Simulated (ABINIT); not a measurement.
# WSe2 (P6_3/mmc): one start, several treatments of the self-energy

Wanted: the gap of WSe2 (P6_3/mmc) under several approximations, with cost.

Program: ABINIT 10.8.3. Level of theory: PBE and many-body steps on it, plane waves. Results are calculated unless marked as measured.

The database entry behind the starting cell differs from later determinations by our own check (a about 0.2 % long), so it need not match the best structure at ambient conditions.

### 1. The structure

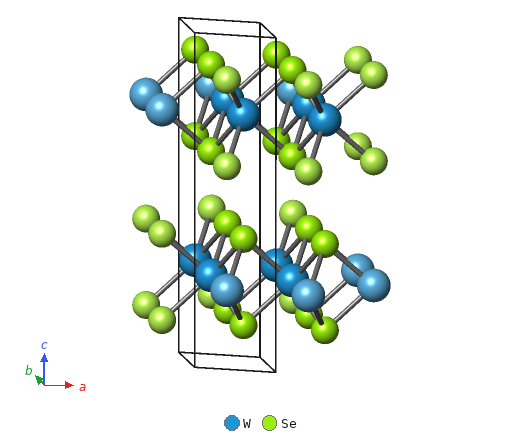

The cell as given, slightly off an axis (tungsten blue, selenium green). 2×2×1 cells are drawn. Some periodic images of atoms are drawn too.

The cell and positions come from the Crystallography Open Database and are kept as given unless a step says otherwise. Spin-orbit coupling is left out unless a step names it.

### 2. Empty states on the mesh, 3×3×1 mesh, 208 bands

This step: ABINIT 10.8.3; DFT, PBE, plane waves, norm-conserving pseudopotentials.

The sums over transitions need many empty states on a uniform mesh; this step solves for them.

The input, run.abi:

```
acell 3*1.0 Angstrom
rprim 
  3.290000000028 -0.000000000007 0.000000000000
  -1.645000000008 2.849223578479 0.000000000000
  0.000000000000 0.000000000000 12.970000000000
ntypat 2
znucl 74 34
natom 6
typat 1 1 2 2 2 2
xred 
  0.333333333333 0.666666666667 0.250000000000
  0.666666666667 0.333333333333 0.750000000000
  0.333333333333 0.666666666667 0.621000000000
  0.666666666667 0.333333333333 0.121000000000
  0.333333333333 0.666666666667 0.879000000000
  0.666666666667 0.333333333333 0.379000000000
pp_dirpath "pseudos"
pseudos "W.upf, Se.upf"
ecut 58
ngkpt 3 3 1
nshiftk 1
shiftk 0 0 0
kptopt 1
chksymbreak 0
iscf -2
irdden 1
istwfk *1
nband 208
nbdbuf 18
tolwfr 1e-09
nstep 60
prtvol 0
indata_prefix "in"
outdata_prefix "out"
tmpdata_prefix "tmp"
```

Command:

```sh
$ OMP_NUM_THREADS=1 mpirun -n 3 abinit run.abi > log
```

Numbers of over 12 decimals in the logs are rounded to 6 here.

The program printed:

```text
.Version 10.8.3 of ABINIT. v10.8.2 released Aug 2026.

 Symmetries : space group P6_3/m m c (#194); Bravais hP (primitive hexag.)
[... echo of the input left out ...]
== DATASET  1 ==================================================================
-   mpi_nproc: 3, omp_nthreads: 1 (-1 if OMP is not activated)

--- !DatasetInfo
iteration_state: {dtset: 1, }
dimensions: {natom: 6, nkpt: 3, mband: 208, nsppol: 1, nspinor: 1, nspden: 1, mpw: 17365, }
cutoff_energies: {ecut:  58.0, pawecutdg:  -1.0, }
[...]
2.29280    2.29939    2.29939    2.33218    2.33218    2.34275    2.34275    2.36612
   2.37853    2.38063    2.38171    2.38264    2.40453    2.40482    2.42228    2.42438
 prteigrs : prtvol=0 or 1, do not print more k-points.

== END DATASET(S) ==============================================================
================================================================================

 -outvars: echo values of variables after computation  --------
            nband         208
             nkpt           3
          spgroup         194
 [... the other variables as echoed above ...]

 Calculation completed.
```

Wall time 5.1 min (3 MPI ranks of Intel Xeon Platinum 8175M at 2.50GHz (Skylake/Cascade Lake), shared host); peak memory 0.55 GiB.

Numbers from this step:

| Property | Result |
| --- | --- |
| gap | 1.330 eV |
| k of the valence top | 0, 0, 0 |
| k of the conduction bottom | 0.3333, 0.3333, 0 |
| least direct gap | 1.524 eV |
| k points computed | 3 |
| lowest point of the top converged band, above the valence top | 50.9841 eV |

On this mesh the gap is 1.330 eV.

The density comes from a self-consistent run that is not shown.

### 3. Screening, 3×3×1 mesh, 190 bands, screening to 122.5 eV

The RPA dielectric matrix is built and inverted for each q.

This step: RPA screening on PBE, plane waves, norm-conserving pseudopotentials.

Changes to run.abi since step 2:

```diff
@@ -24,10 +24,11 @@
 chksymbreak 0
-iscf -2
-irdden 1
 istwfk *1
-nband 208
-nbdbuf 18
-tolwfr 1e-09
-nstep 60
-prtvol 0
+occopt 1
+irdwfk 1
+optdriver 3
+nband 190
+ecuteps 4.5
+inclvkb 2
+awtr 1
+symchi 1
 indata_prefix "in"
```

Command:

```sh
$ OMP_NUM_THREADS=1 mpirun -n 4 abinit run.abi > log
```

The program printed:

```text
.Version 10.8.3 of ABINIT. v10.8.2 released Aug 2026.

 Symmetries : space group P6_3/m m c (#194); Bravais hP (primitive hexag.)
[... echo of the input left out ...]
== DATASET  1 ==================================================================
-   mpi_nproc: 4, omp_nthreads: 1 (-1 if OMP is not activated)

--- !DatasetInfo
iteration_state: {dtset: 1, }
dimensions: {natom: 6, nkpt: 3, mband: 190, nsppol: 1, nspinor: 1, nspden: 1, mpw: 17365, }
cutoff_energies: {ecut:  58.0, pawecutdg:  -1.0, }
electrons: {nelect:   1.24000000E+02, charge:   0.00000000E+00, occopt:   1.00000000E+00, tsmear:   1.00000000E-02, }

 SCREENING: Calculation of the susceptibility and dielectric matrices

 Based on a program developped by R.W. Godby, V. Olevano, G. Onida, and L. Reining.
 Incorporated in ABINIT by V. Olevano, G.-M. Rignanese, and M. Torrent.
.Using double precision arithmetic ; gwpc =  8

[... cell and pseudopotentials left out ...]
--------------------------------------------------------------------------------

 ==== K-mesh for the wavefunctions ====
 Number of points in the irreducible wedge :     3
[... list of points left out ...]
 Together with 24 symmetry operations and time-reversal symmetry
 yields     9 points in the full Brillouin Zone.

 ==== Q-mesh for the screening function ====
 Number of points in the irreducible wedge :     3
[... list of points left out ...]
 Together with 24 symmetry operations and time-reversal symmetry
 yields     9 points in the full Brillouin Zone.

 setmesh: FFT mesh size selected  =    24x   24x  108
          total number of points  =        62208

 vcoul_init : cutoff-mode = AUXILIARY_FUNCTION
 q-points for optical limit:   1
     1)      0.000010    0.000020    0.000030

- screening: taking advantage of time-reversal symmetry
- Maximum band index for partially occupied states nbvw = 62
- Remaining bands to be divided among processors   nbcw = 128
- Number of bands treated by each node ~32

 Number of electrons calculated from density =  124.0000; Expected =  124.0000
 average of density, n =  0.151134
 r_s =    1.1646
 omega_plasma =   37.5005 [eV]

 calculating chi0 at frequencies [eV] :
  1    0.000000E+00    0.000000E+00
  2    0.000000E+00    3.750049E+01

--------------------------------------------------------------------------------
  q-point number  1        q = ( 0.000000, 0.000000, 0.000000) [r.l.u.]
--------------------------------------------------------------------------------
[... chi0 elements left out ...]
 For q-point:  0.000010 0.000020 0.000030
  dielectric constant =  18.8131
  dielectric constant without local fields =  21.0159

  Average fulfillment of the sum rule on Im[epsilon] for q-point    1 :     41.87  [%]
[... wings left out ...]
  q-point number  2        q = ( 0.333333, 0.000000, 0.000000) [r.l.u.]
--------------------------------------------------------------------------------
[... chi0 elements left out ...]
  Average fulfillment of the sum rule on Im[epsilon] for q-point    2 :     39.81  [%]

 [... 1 further q-points ...]
```

It took 3.4 min on 4 MPI ranks; peak memory 2.6 GiB; 14 min of CPU time.

Numbers from this step:

```
ε∞ with local fields, on this mesh, along the program's q direction : 18.81
the same without local fields                                       : 21.02
plasma frequency                                                    : 37.50 eV
plane waves in the screening matrix                                 : 341
```

Local fields lower ε∞ by 10 %. On a Γ-centred mesh this coarse the value itself is usually too large, while a short band sum pulls it down.

### 4. G0W0, Godby-Needs plasmon pole

The self-energy is evaluated for the states that the input lists, and the levels follow from it, in one-shot runs by the linearised quasiparticle equation.

This step: G0W0 on PBE, plane waves, norm-conserving pseudopotentials.

Changes to run.abi since step 3:

```diff
@@ -27,8 +27,17 @@
 irdwfk 1
-optdriver 3
+optdriver 4
 nband 190
+gwcalctyp 0
+ecutsigx 58
+symsigma 1
+nkptgw 2
+kptgw 
+  0.0000000000 0.0000000000 0.0000000000
+  0.3333333333 0.3333333333 0.0000000000
+bdgw 
+  61 64
+  61 64
 ecuteps 4.5
-inclvkb 2
-awtr 1
-symchi 1
+irdscr 1
+ppmodel 1
 indata_prefix "in"
```

The program printed:

```text
.Version 10.8.3 of ABINIT. v10.8.2 released Aug 2026.

 Symmetries : space group P6_3/m m c (#194); Bravais hP (primitive hexag.)
[... echo of the input left out ...]
== DATASET  1 ==================================================================
-   mpi_nproc: 4, omp_nthreads: 1 (-1 if OMP is not activated)

--- !DatasetInfo
iteration_state: {dtset: 1, }
dimensions: {natom: 6, nkpt: 3, mband: 190, nsppol: 1, nspinor: 1, nspden: 1, mpw: 17365, }
cutoff_energies: {ecut:  58.0, pawecutdg:  -1.0, }
electrons: {nelect:   1.24000000E+02, charge:   0.00000000E+00, occopt:   1.00000000E+00, tsmear:   1.00000000E-02, }

 SIGMA: Calculation of the GW corrections

 Based on a program developped by R.W. Godby, V. Olevano, G. Onida, and L. Reining.
 Incorporated in ABINIT by V. Olevano, G.-M. Rignanese, and M. Torrent.
.Using double precision arithmetic ; gwpc =  8

[... cell and pseudopotentials left out ...]
--------------------------------------------------------------------------------

 ==== K-mesh for the wavefunctions ====
 Number of points in the irreducible wedge :     3
[... list of points left out ...]
 Together with 24 symmetry operations and time-reversal symmetry
 yields     9 points in the full Brillouin Zone.

 ==== Q-mesh for screening function ====
 Number of points in the irreducible wedge :     3
[... list of points left out ...]
 Together with 24 symmetry operations and time-reversal symmetry
 yields     9 points in the full Brillouin Zone.

 vcoul_init : cutoff-mode = AUXILIARY_FUNCTION
 q-points for optical limit:   1
     1)      0.000010    0.000020    0.000030
 setmesh: FFT mesh size selected  =    40x   40x  180
          total number of points  =       288000

 Number of electrons calculated from density =  124.0000; Expected =  124.0000
 average of density, n =  0.151134
 r_s =    1.1646
 omega_plasma =   37.5005 [eV]

 === KS Band Gaps ===
  >>>> For spin  1
   Minimum direct gap =   1.5238 [eV], located at k-point      :   0.3333  0.3333  0.0000
   Fundamental gap    =   1.3302 [eV], Top of valence bands at :   0.0000  0.0000  0.0000
                                       Bottom of conduction at :   0.3333  0.3333  0.0000
 SIGMA fundamental parameters:
 PLASMON POLE MODEL  1
 number of plane-waves for SigmaX                17365
 number of plane-waves for SigmaC and W            341
 number of plane-waves for wavefunctions         17365
 number of bands                                   190
 number of independent spin polarizations            1
 number of spinorial components                      1
 number of k-points in IBZ                           3
 number of q-points in IBZ                           3
 number of symmetry operations                      24
 number of k-points in BZ                            9
 number of q-points in BZ                            9
 number of frequencies for dSigma/dE                 9
 frequency step for dSigma/dE [eV]                0.25
 number of omega for Sigma on real axis              0
 max omega for Sigma on real axis  [eV]           0.00
 zcut for avoiding poles [eV]                     0.10

 EPSILON^-1 parameters (SCR file):
 dimension of the eps^-1 matrix on file            341
 dimension of the eps^-1 matrix used               341
 number of plane-waves for wavefunctions         17365
 number of bands                                   190
 number of q-points in IBZ                           3
 number of frequencies                               2
 number of real frequencies                          1
 number of imag frequencies                          1

 matrix elements of self-energy operator (all in [eV])

 Perturbative Calculation

--- !SelfEnergy_ee
iteration_state: {dtset: 1, }
kpoint     : [   0.000,    0.000,    0.000, ]
spin       : 1
KS_gap     :    2.641
QP_gap     :    3.116
Delta_QP_KS:    0.476
data: !SigmaeeData |
     Band     E0 <VxcDFT>   SigX SigC(E0)      Z dSigC/dE  Sig(E)    E-E0       E
       61   8.758 -14.826 -17.379   2.327   0.803  -0.245 -15.008  -0.182   8.576
       62   9.827 -16.046 -16.694   1.013   0.795  -0.258 -15.756   0.289  10.117
       63  12.468 -15.994 -11.310  -3.729   0.801  -0.249 -15.229   0.765  13.233
       64  12.468 -15.994 -11.310  -3.729   0.801  -0.249 -15.229   0.765  13.233

--- !SelfEnergy_ee
iteration_state: {dtset: 1, }
kpoint     : [   0.333,    0.333,    0.000, ]
spin       : 1
KS_gap     :    1.524
QP_gap     :    2.140
Delta_QP_KS:    0.617
data: !SigmaeeData |
     Band     E0 <VxcDFT>   SigX SigC(E0)      Z dSigC/dE  Sig(E)    E-E0       E
       61   9.388 -14.952 -16.073   1.306   0.795  -0.258 -14.805   0.147   9.535
       62   9.634 -15.594 -16.603   1.287   0.794  -0.259 -15.373   0.221   9.855
       63  11.158 -16.260 -11.196  -4.005   0.791  -0.265 -15.422   0.838  11.995
       64  11.158 -16.260 -11.196  -4.005   0.791  -0.265 -15.422   0.838  11.995

== END DATASET(S) ==============================================================
================================================================================

 -outvars: echo values of variables after computation  --------
           etotal      0.0000000000E+00
            nband         190
             nkpt           3
          spgroup         194
 [... the other variables as echoed above ...]

 Calculation completed.
```

Run time: 31 s. Hardware: 4 MPI ranks; peak memory 2 GiB.

This step gave:

```
G0W0 gap on the points computed              : 1.878 eV
starting gap on the mesh                     : 1.330 eV
k of the valence top                         : 0, 0, 0
k of the conduction bottom                   : 0.3333, 0.3333, 0
Z at the valence top                         : 0.795
Z at the conduction bottom                   : 0.791
least direct G0W0 gap on the computed points : 2.140 eV
```

The gap on the mesh goes from 1.33 eV to 1.88 eV, a correction of +0.55 eV.

### 5. G0W0, Hybertsen-Louie plasmon pole

Changes to run.abi since step 4:

```diff
@@ -41,3 +41,3 @@
 irdscr 1
-ppmodel 1
+ppmodel 2
 indata_prefix "in"
```

The program printed:

```text
.Version 10.8.3 of ABINIT. v10.8.2 released Aug 2026.

 Symmetries : space group P6_3/m m c (#194); Bravais hP (primitive hexag.)
[... echo of the input left out ...]
== DATASET  1 ==================================================================
-   mpi_nproc: 4, omp_nthreads: 1 (-1 if OMP is not activated)

--- !DatasetInfo
iteration_state: {dtset: 1, }
dimensions: {natom: 6, nkpt: 3, mband: 190, nsppol: 1, nspinor: 1, nspden: 1, mpw: 17365, }
cutoff_energies: {ecut:  58.0, pawecutdg:  -1.0, }
electrons: {nelect:   1.24000000E+02, charge:   0.00000000E+00, occopt:   1.00000000E+00, tsmear:   1.00000000E-02, }

 SIGMA: Calculation of the GW corrections

 Based on a program developped by R.W. Godby, V. Olevano, G. Onida, and L. Reining.
 Incorporated in ABINIT by V. Olevano, G.-M. Rignanese, and M. Torrent.
.Using double precision arithmetic ; gwpc =  8

[... cell and pseudopotentials left out ...]
--------------------------------------------------------------------------------

 ==== K-mesh for the wavefunctions ====
 Number of points in the irreducible wedge :     3
[... list of points left out ...]
 Together with 24 symmetry operations and time-reversal symmetry
 yields     9 points in the full Brillouin Zone.

 ==== Q-mesh for screening function ====
 Number of points in the irreducible wedge :     3
[... list of points left out ...]
 Together with 24 symmetry operations and time-reversal symmetry
 yields     9 points in the full Brillouin Zone.

 vcoul_init : cutoff-mode = AUXILIARY_FUNCTION
 q-points for optical limit:   1
     1)      0.000010    0.000020    0.000030
 setmesh: FFT mesh size selected  =    40x   40x  180
          total number of points  =       288000

 Number of electrons calculated from density =  124.0000; Expected =  124.0000
[...]
number of omega for Sigma on real axis              0
 max omega for Sigma on real axis  [eV]           0.00
 zcut for avoiding poles [eV]                     0.10

 EPSILON^-1 parameters (SCR file):
 dimension of the eps^-1 matrix on file            341
 dimension of the eps^-1 matrix used               341
 number of plane-waves for wavefunctions         17365
 number of bands                                   190
 number of q-points in IBZ                           3
 number of frequencies                               2
 number of real frequencies                          1
 number of imag frequencies                          1

 matrix elements of self-energy operator (all in [eV])

 Perturbative Calculation

--- !SelfEnergy_ee
iteration_state: {dtset: 1, }
kpoint     : [   0.000,    0.000,    0.000, ]
spin       : 1
KS_gap     :    2.641
QP_gap     :    3.182
Delta_QP_KS:    0.541
data: !SigmaeeData |
     Band     E0 <VxcDFT>   SigX SigC(E0)      Z dSigC/dE  Sig(E)    E-E0       E
       61   8.758 -14.826 -17.379   1.937   0.871  -0.148 -15.362  -0.536   8.221
       62   9.827 -16.046 -16.694   0.782   0.867  -0.154 -15.930   0.115   9.943
       63  12.468 -15.994 -11.310  -3.930   0.870  -0.149 -15.338   0.656  13.125
[...]
--- !SelfEnergy_ee
iteration_state: {dtset: 1, }
kpoint     : [   0.333,    0.333,    0.000, ]
spin       : 1
KS_gap     :    1.524
QP_gap     :    2.279
Delta_QP_KS:    0.755
data: !SigmaeeData |
     Band     E0 <VxcDFT>   SigX SigC(E0)      Z dSigC/dE  Sig(E)    E-E0       E
[...]
63  11.158 -16.260 -11.196  -4.133   0.863  -0.159 -15.456   0.804  11.961
       64  11.158 -16.260 -11.196  -4.133   0.863  -0.159 -15.456   0.804  11.961

== END DATASET(S) ==============================================================
================================================================================

 -outvars: echo values of variables after computation  --------
           etotal      0.0000000000E+00
            nband         190
             nkpt           3
          spgroup         194
 [... the other variables as echoed above ...]

 Calculation completed.
```

It took 32 s on 4 MPI ranks; peak memory 2 GiB; 2.1 min of CPU time.

This step gave:

```yaml
g0w0_gap_on_the_points_computed: 2.018 eV
starting_gap_on_the_mesh: 1.330 eV
k_of_the_valence_top: 0, 0, 0
k_of_the_conduction_bottom: 0.3333, 0.3333, 0
z_at_the_valence_top: 0.867
z_at_the_conduction_bottom: 0.863
least_direct_g0w0_gap_on_the_computed_points: 2.279 eV
```

Against G0W0 in ABINIT (3×3×1 mesh, 190 bands, screening to 122.5 eV, Godby-Needs plasmon pole), the gap moves by +0.140 eV.

### 6. G0W0, von der Linden-Horsch plasmon pole

Changes to run.abi since step 5:

```diff
@@ -41,3 +41,3 @@
 irdscr 1
-ppmodel 2
+ppmodel 3
 indata_prefix "in"
```

The program printed:

```text
.Version 10.8.3 of ABINIT. v10.8.2 released Aug 2026.

 Symmetries : space group P6_3/m m c (#194); Bravais hP (primitive hexag.)
[... echo of the input left out ...]
== DATASET  1 ==================================================================
-   mpi_nproc: 4, omp_nthreads: 1 (-1 if OMP is not activated)

--- !DatasetInfo
iteration_state: {dtset: 1, }
dimensions: {natom: 6, nkpt: 3, mband: 190, nsppol: 1, nspinor: 1, nspden: 1, mpw: 17365, }
cutoff_energies: {ecut:  58.0, pawecutdg:  -1.0, }
[...]
Band     E0 <VxcDFT>   SigX SigC(E0)      Z dSigC/dE  Sig(E)    E-E0       E
[...]
63  11.158 -16.260 -11.196  -4.222   0.855  -0.170 -15.541   0.719  11.877
       64  11.158 -16.260 -11.196  -4.222   0.855  -0.170 -15.541   0.719  11.877

== END DATASET(S) ==============================================================
================================================================================

 -outvars: echo values of variables after computation  --------
           etotal      0.0000000000E+00
            nband         190
             nkpt           3
          spgroup         194
 [... the other variables as echoed above ...]

 Calculation completed.
```

It took 26 s on 4 MPI ranks; peak memory 2 GiB.

This step gave:

| Quantity | Value |
| --- | --- |
| G0W0 gap on the points computed | 1.993 eV |
| starting gap on the mesh | 1.330 eV |
| k of the valence top | 0, 0, 0 |
| k of the conduction bottom | 0.3333, 0.3333, 0 |
| least direct G0W0 gap on the computed points | 2.280 eV |

Against G0W0 in ABINIT (3×3×1 mesh, 190 bands, screening to 122.5 eV, Godby-Needs plasmon pole), the gap moves by +0.115 eV.

(Continued in part 2 of 2.)

[Paths, hosts, dates, memory and timing lines, banners, echoed tables and standing remarks are left out of the program output.]

[Logs are printed without paths, hosts, clocks, repeated set-up lines and the standing remarks that a program may print on its own settings, such as how far it seeks lower states.]

[Runs of the session that timed out or met a known fault of the program may be left out.]

[Hosts, paths, dates, database ids (printed as entryN), source tags and the programs' standing remarks are cut or masked in the printed files.]

[G0W0 gaps are taken among the corrected bands and points alone; a level outside them can change the order at an edge.]

[Where the unnamed code stands beside ABINIT at settings called matched, ABINIT's density can come from a denser mesh and the files from another edition; pairs whose starting gaps differed by over 0.03 eV were left out, so agreement reads better than it is.]
